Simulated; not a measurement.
**C8H10O: molecular dynamics (part 1 of 2)**

C8H10O, SMILES Cc1ccc(O)cc1C, computed with RKS BLYP/6-31G*.

The geometry comes from this level: PBE0-D4/def2-TZVP. Figures and captions count atoms from 1; the log counts them from 0 in places.

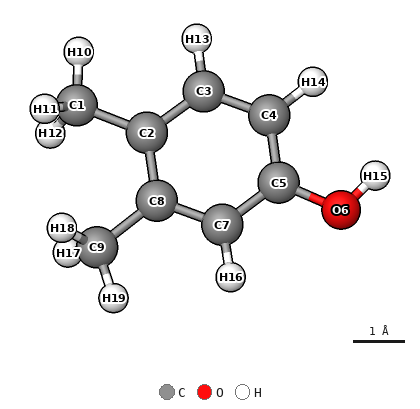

**Figure 1.** The structure as given in the input (ball-and-stick view, seen at an oblique angle; atoms are numbered from 1 in the order of the input). Bond lengths as drawn: C–C 1.39 to 1.50 Å, C–H 1.08 to 1.09 Å, C–O 1.36 Å and H–O 0.96 Å.

**Input**
```yaml
crystal:
  periodic: [false, false, false]
  atoms:
    - {symbol: C, position_ang: [2.029743, -1.075244, 0.284037]}
    - {symbol: C, position_ang: [0.828188, -0.283003, -0.129570]}
    - {symbol: C, position_ang: [0.837706, 0.457378, -1.302616]}
    - {symbol: C, position_ang: [-0.259842, 1.200449, -1.710667]}
    - {symbol: C, position_ang: [-1.402896, 1.206945, -0.927423]}
    - {symbol: O, position_ang: [-2.518283, 1.908613, -1.257968]}
    - {symbol: C, position_ang: [-1.431628, 0.472218, 0.250473]}
    - {symbol: C, position_ang: [-0.333400, -0.270052, 0.657152]}
    - {symbol: C, position_ang: [-0.394115, -1.052568, 1.932130]}
    - {symbol: H, position_ang: [2.836839, -0.966049, -0.441638]}
    - {symbol: H, position_ang: [1.801847, -2.142327, 0.371357]}
    - {symbol: H, position_ang: [2.411618, -0.754814, 1.258523]}
    - {symbol: H, position_ang: [1.730286, 0.455918, -1.920065]}
    - {symbol: H, position_ang: [-0.223082, 1.770711, -2.634231]}
    - {symbol: H, position_ang: [-2.365787, 2.368263, -2.087925]}
    - {symbol: H, position_ang: [-2.334936, 0.489708, 0.850064]}
    - {symbol: H, position_ang: [0.378088, -0.727558, 2.636059]}
    - {symbol: H, position_ang: [-0.227058, -2.119140, 1.753682]}
    - {symbol: H, position_ang: [-1.363249, -0.939449, 2.418626]}
basis:
  gaussian: {orbitals: "6-31G*"}
hamiltonian: {xc: {name: BLYP}}
md: {timestep: 2 fs, n_steps: 50, ensemble: nvt_nose_hoover, temperature: 300, initial_velocities: maxwell_boltzmann, seed: 46}
```

Machine: 2 CPU threads, shared host.

Command:
```bash
dft run in.yaml --threads 2 --pin off --events-out ev --progress --plain --max-ram 22528MiB --backend cpu
```

**The program's output**
```
Functional definition: BLYP
  name "BLYP"
  cite "Becke, Phys. Rev. A 38, 3098 (1988) doi:10.1103/PhysRevA.38.3098"
  cite "Lee, Yang & Parr, Phys. Rev. B 37, 785 (1988) doi:10.1103/PhysRevB.37.785"
  parameter beta = 0.0042
  parameter a = 0.04918
  parameter b = 0.132
  parameter c = 0.2533
  parameter d = 0.349
  exchange = b88_x(beta = beta)
  correlation = lyp_c(a = a, b = b, c = c, d = d)
1887 factors; their error is unknown
mean field evaluation 1: about -10484.7623 eV, gradient 8.3e1 eV
mean field evaluation 2: about -10469.7060 eV, gradient 1.1e2 eV
mean field evaluation 4: about -10501.1134 eV, gradient 1.2e1 eV
mean field evaluation 8: about -10501.5025 eV, gradient 2.4e-1 eV
mean field evaluation 16: about -10501.3435 eV, gradient 4.2e-3 eV
mean field -10501.34345206 eV, -385.9172537970 hartree, gradient 2.8e-5 eV, S^2 0.000000; 0 other end points of the search recorded, 0 dependent functions left out
the calculation of the forces begins
reference -10501.34379945 eV, -385.9172665632 hartree; 33, 33 occupied and 122, 122 virtual orbitals, 1887 factors
md step     0: t =     0.00 fs  T =   300.0 K  F+E_penalty+E_count = -10501.34345206 eV  E_kin = 0.659226 eV  conserved = -10500.68422607 eV  (33 SCF iters)
these checks for a lower state are left out or cut short: starts, cluster_reference, orbital_swaps, neighbouring_geometries, increment
1887 factors; their error is unknown
mean field -10501.13262839 eV, -385.9095061701 hartree, gradient 2.0e-5 eV, S^2 0.000000; 0 other end points of the search recorded, 0 dependent functions left out
the calculation of the forces begins
reference -10501.13297756 eV, -385.9095190017 hartree; 33, 33 occupied and 122, 122 virtual orbitals, 1887 factors
md step     1: t =     2.00 fs  T =   224.3 K  F+E_penalty+E_count = -10501.13262839 eV  E_kin = 0.492960 eV  conserved = -10500.63968063 eV  (33 SCF iters)
[... from here on the SCF iterations and repeated set-up lines of each step are left out, up to the last step ...]
md step     2: t =     4.00 fs  T =   155.6 K  F+E_penalty+E_count = -10500.97833361 eV  E_kin = 0.341816 eV  conserved = -10500.63661872 eV  (33 SCF iters)
md step     3: t =     6.00 fs  T =   150.5 K  F+E_penalty+E_count = -10500.99058351 eV  E_kin = 0.330713 eV  conserved = -10500.66016913 eV  (33 SCF iters)
md step     4: t =     8.00 fs  T =   131.6 K  F+E_penalty+E_count = -10500.90870530 eV  E_kin = 0.289112 eV  conserved = -10500.62019694 eV  (33 SCF iters)
md step     5: t =    10.00 fs  T =   209.8 K  F+E_penalty+E_count = -10501.13275648 eV  E_kin = 0.460939 eV  conserved = -10500.67295815 eV  (33 SCF iters)
md step     6: t =    12.00 fs  T =   218.7 K  F+E_penalty+E_count = -10501.12736498 eV  E_kin = 0.480592 eV  conserved = -10500.64870437 eV  (33 SCF iters)
md step     7: t =    14.00 fs  T =   193.2 K  F+E_penalty+E_count = -10501.06568655 eV  E_kin = 0.424502 eV  conserved = -10500.64397903 eV  (33 SCF iters)
md step     8: t =    16.00 fs  T =   198.3 K  F+E_penalty+E_count = -10501.08701732 eV  E_kin = 0.435787 eV  conserved = -10500.65496829 eV  (33 SCF iters)
md step     9: t =    18.00 fs  T =   172.8 K  F+E_penalty+E_count = -10501.01764669 eV  E_kin = 0.379772 eV  conserved = -10500.64262182 eV  (33 SCF iters)
md step    10: t =    20.00 fs  T =   192.5 K  F+E_penalty+E_count = -10501.06257060 eV  E_kin = 0.423080 eV  conserved = -10500.64536843 eV  (33 SCF iters)
md step    11: t =    22.00 fs  T =   214.7 K  F+E_penalty+E_count = -10501.12719178 eV  E_kin = 0.471798 eV  conserved = -10500.66266493 eV  (33 SCF iters)
md step    12: t =    24.00 fs  T =   177.6 K  F+E_penalty+E_count = -10501.01821136 eV  E_kin = 0.390371 eV  conserved = -10500.63656104 eV  (33 SCF iters)
md step    13: t =    26.00 fs  T =   182.4 K  F+E_penalty+E_count = -10501.04620510 eV  E_kin = 0.400887 eV  conserved = -10500.65550190 eV  (34 SCF iters)
md step    14: t =    28.00 fs  T =   160.8 K  F+E_penalty+E_count = -10500.98750772 eV  E_kin = 0.353426 eV  conserved = -10500.64578531 eV  (33 SCF iters)
md step    15: t =    30.00 fs  T =   162.8 K  F+E_penalty+E_count = -10500.97885750 eV  E_kin = 0.357644 eV  conserved = -10500.63448843 eV  (33 SCF iters)
md step    16: t =    32.00 fs  T =   198.5 K  F+E_penalty+E_count = -10501.09077306 eV  E_kin = 0.436081 eV  conserved = -10500.66987422 eV  (33 SCF iters)
md step    17: t =    34.00 fs  T =   169.9 K  F+E_penalty+E_count = -10500.98979476 eV  E_kin = 0.373286 eV  conserved = -10500.63375842 eV  (34 SCF iters)
md step    18: t =    36.00 fs  T =   170.1 K  F+E_penalty+E_count = -10501.00853120 eV  E_kin = 0.373866 eV  conserved = -10500.65396102 eV  (33 SCF iters)
md step    19: t =    38.00 fs  T =   155.7 K  F+E_penalty+E_count = -10500.96347755 eV  E_kin = 0.342029 eV  conserved = -10500.64284046 eV  (56 SCF iters)
md step    20: t =    40.00 fs  T =   158.7 K  F+E_penalty+E_count = -10500.96600256 eV  E_kin = 0.348633 eV  conserved = -10500.64092687 eV  (33 SCF iters)
md step    21: t =    42.00 fs  T =   191.3 K  F+E_penalty+E_count = -10501.05259543 eV  E_kin = 0.420357 eV  conserved = -10500.65836275 eV  (33 SCF iters)
md step    22: t =    44.00 fs  T =   189.0 K  F+E_penalty+E_count = -10501.02718425 eV  E_kin = 0.415396 eV  conserved = -10500.64084048 eV  (33 SCF iters)
md step    23: t =    46.00 fs  T =   185.7 K  F+E_penalty+E_count = -10501.02779221 eV  E_kin = 0.408031 eV  conserved = -10500.65183346 eV  (33 SCF iters)
md step    24: t =    48.00 fs  T =   172.8 K  F+E_penalty+E_count = -10500.99035849 eV  E_kin = 0.379661 eV  conserved = -10500.64579260 eV  (33 SCF iters)
md step    25: t =    50.00 fs  T =   158.3 K  F+E_penalty+E_count = -10500.95108887 eV  E_kin = 0.347746 eV  conserved = -10500.64136445 eV  (33 SCF iters)
md step    26: t =    52.00 fs  T =   177.9 K  F+E_penalty+E_count = -10500.99773936 eV  E_kin = 0.390894 eV  conserved = -10500.64798926 eV  (33 SCF iters)
md step    27: t =    54.00 fs  T =   198.9 K  F+E_penalty+E_count = -10501.03450422 eV  E_kin = 0.437127 eV  conserved = -10500.64216762 eV  (33 SCF iters)
md step    28: t =    56.00 fs  T =   228.8 K  F+E_penalty+E_count = -10501.10862728 eV  E_kin = 0.502868 eV  conserved = -10500.65482619 eV  (33 SCF iters)
md step    29: t =    58.00 fs  T =   233.4 K  F+E_penalty+E_count = -10501.10298906 eV  E_kin = 0.512890 eV  conserved = -10500.64389610 eV  (33 SCF iters)
md step    30: t =    60.00 fs  T =   226.5 K  F+E_penalty+E_count = -10501.08987007 eV  E_kin = 0.497758 eV  conserved = -10500.65071447 eV  (32 SCF iters)
md step    31: t =    62.00 fs  T =   213.0 K  F+E_penalty+E_count = -10501.04652269 eV  E_kin = 0.468056 eV  conserved = -10500.64176011 eV  (32 SCF iters)
md step    32: t =    64.00 fs  T =   199.6 K  F+E_penalty+E_count = -10501.01930146 eV  E_kin = 0.438607 eV  conserved = -10500.64849687 eV  (32 SCF iters)
md step    33: t =    66.00 fs  T =   189.5 K  F+E_penalty+E_count = -10500.99311627 eV  E_kin = 0.416394 eV  conserved = -10500.64888667 eV  (33 SCF iters)
md step    34: t =    68.00 fs  T =   165.0 K  F+E_penalty+E_count = -10500.92682885 eV  E_kin = 0.362572 eV  conserved = -10500.64050353 eV  (34 SCF iters)
md step    35: t =    70.00 fs  T =   148.1 K  F+E_penalty+E_count = -10500.89075655 eV  E_kin = 0.325539 eV  conserved = -10500.64518286 eV  (33 SCF iters)
md step    36: t =    72.00 fs  T =   139.7 K  F+E_penalty+E_count = -10500.86203710 eV  E_kin = 0.306874 eV  conserved = -10500.63865911 eV  (33 SCF iters)
md step    37: t =    74.00 fs  T =   153.5 K  F+E_penalty+E_count = -10500.89644328 eV  E_kin = 0.337230 eV  conserved = -10500.64642374 eV  (33 SCF iters)
md step    38: t =    76.00 fs  T =   185.0 K  F+E_penalty+E_count = -10500.95261649 eV  E_kin = 0.406625 eV  conserved = -10500.63760516 eV  (33 SCF iters)
md step    39: t =    78.00 fs  T =   217.8 K  F+E_penalty+E_count = -10501.03074817 eV  E_kin = 0.478548 eV  conserved = -10500.64914481 eV  (33 SCF iters)
md step    40: t =    80.00 fs  T =   231.3 K  F+E_penalty+E_count = -10501.04617726 eV  E_kin = 0.508205 eV  conserved = -10500.64091251 eV  (33 SCF iters)
md step    41: t =    82.00 fs  T =   239.0 K  F+E_penalty+E_count = -10501.06432716 eV  E_kin = 0.525140 eV  conserved = -10500.64843109 eV  (33 SCF iters)
md step    42: t =    84.00 fs  T =   231.5 K  F+E_penalty+E_count = -10501.02682552 eV  E_kin = 0.508713 eV  conserved = -10500.63366735 eV  (33 SCF iters)
md step    43: t =    86.00 fs  T =   248.2 K  F+E_penalty+E_count = -10501.06776843 eV  E_kin = 0.545472 eV  conserved = -10500.64428342 eV  (33 SCF iters)
md step    44: t =    88.00 fs  T =   256.8 K  F+E_penalty+E_count = -10501.08039989 eV  E_kin = 0.564231 eV  conserved = -10500.64489255 eV  (33 SCF iters)
md step    45: t =    90.00 fs  T =   259.0 K  F+E_penalty+E_count = -10501.07806219 eV  E_kin = 0.569181 eV  conserved = -10500.64442779 eV  (31 SCF iters)
md step    46: t =    92.00 fs  T =   233.6 K  F+E_penalty+E_count = -10501.01752140 eV  E_kin = 0.513313 eV  conserved = -10500.64620751 eV  (33 SCF iters)
md step    47: t =    94.00 fs  T =   193.4 K  F+E_penalty+E_count = -10500.90877454 eV  E_kin = 0.424995 eV  conserved = -10500.63133606 eV  (33 SCF iters)
md step    48: t =    96.00 fs  T =   186.1 K  F+E_penalty+E_count = -10500.90144707 eV  E_kin = 0.409026 eV  conserved = -10500.64491415 eV  (33 SCF iters)
md step    49: t =    98.00 fs  T =   193.2 K  F+E_penalty+E_count = -10500.90073225 eV  E_kin = 0.424560 eV  conserved = -10500.63359811 eV  (33 SCF iters)
these checks for a lower state are left out or cut short: starts, cluster_reference, orbital_swaps, neighbouring_geometries, increment
1887 factors; their error is unknown
mean field -10500.99284535 eV, -385.9043692381 hartree, gradient 1.9e-5 eV, S^2 0.000000; 0 other end points of the search recorded, 0 dependent functions left out
the calculation of the forces begins
reference -10500.99319876 eV, -385.9043822255 hartree; 33, 33 occupied and 122, 122 virtual orbitals, 1887 factors
1887 factors; their error is unknown
mean field evaluation 416: about -10501.1627 eV, gradient 1.8e-1 eV
mean field -10500.99284535 eV, -385.9043692381 hartree, gradient 2.3e-5 eV, S^2 0.000000; 1 other end points of the search recorded, 0 dependent functions left out
the calculation of the forces begins
reference -10500.99319876 eV, -385.9043822255 hartree; 33, 33 occupied and 122, 122 virtual orbitals, 1887 factors
md step    50: t =   100.00 fs  T =   232.4 K  F+E_penalty+E_count = -10500.99284535 eV  E_kin = 0.510761 eV  conserved = -10500.64502096 eV  (55 SCF iters)
```

Timing: the run behind this (19 atoms in its input) took 2.7 min on 2 threads of AMD EPYC 7R13. The machine was shared with other jobs. The program was a development build.
